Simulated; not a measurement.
# Electron–phonon coupling of Al on finer and finer meshes

Aluminum (Al) in the cubic space group Fm3̄m, a = 4.044 Å. Computed with PBE. λ is the coupling constant of electrons and phonons, and the mesh of the coupling is the one on which the scattering of electrons was summed.

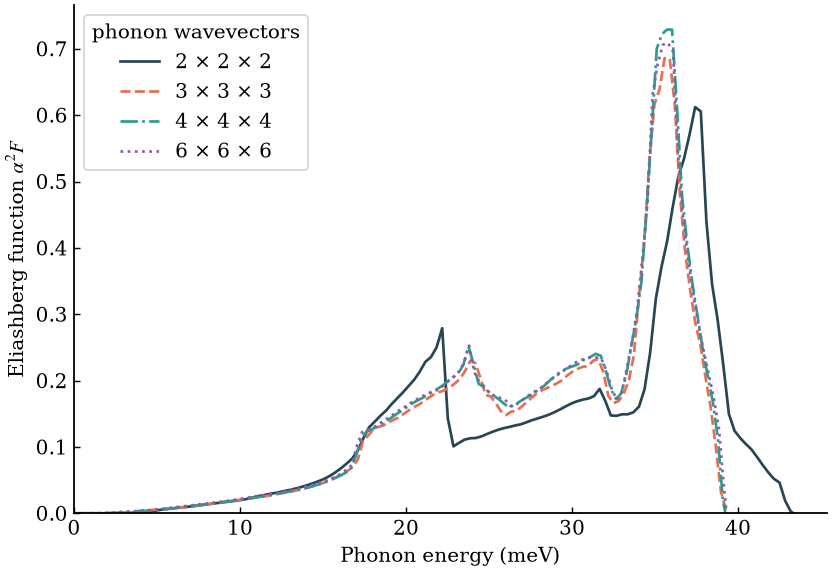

| phonon wavevectors | k-points | mesh of the coupling | λ | resistivity at 300 K (μΩ cm) |
| --- | --- | --- | --- | --- |
| 2 × 2 × 2 | 8 × 8 × 8 | 12 × 12 × 12 | 0.406 | 2.40 |
| 3 × 3 × 3 | 9 × 9 × 9 | 16 × 16 × 16 | 0.413 | 2.40 |
| 4 × 4 × 4 | 12 × 12 × 12 | 20 × 20 × 20 | 0.434 | 2.47 |
| 6 × 6 × 6 | 18 × 18 × 18 | 24 × 24 × 24 | 0.440 | 2.51 |

From the coarsest to the finest set of meshes λ goes from 0.406 to 0.440; the last step changes it by 1.3 %. The meshes of electrons and phonons grow together, so the change belongs to both. Halving the mesh of the coupling within the last run changes λ by 10 %, so it is settled no better than that. How far the last value still is from that of endlessly fine meshes can't be read off these runs.

Run times and hardware (DFPT phonons and electron-phonon coupling, PBE, Al, 1 atom, cutoff 420 eV), all on 4 threads of Intel Xeon Platinum 8375C at 2.90GHz (Ice Lake), shared host:

| k-mesh | q-mesh | dense mesh | wall time |
| --- | --- | --- | --- |
| 8×8×8 | 2×2×2 | 12×12×12 | 10 s |
| 9×9×9 | 3×3×3 | 16×16×16 | 48 s |
| 12×12×12 | 4×4×4 | 20×20×20 | 1.7 min |
| 18×18×18 | 6×6×6 | 24×24×24 | 8.7 min |
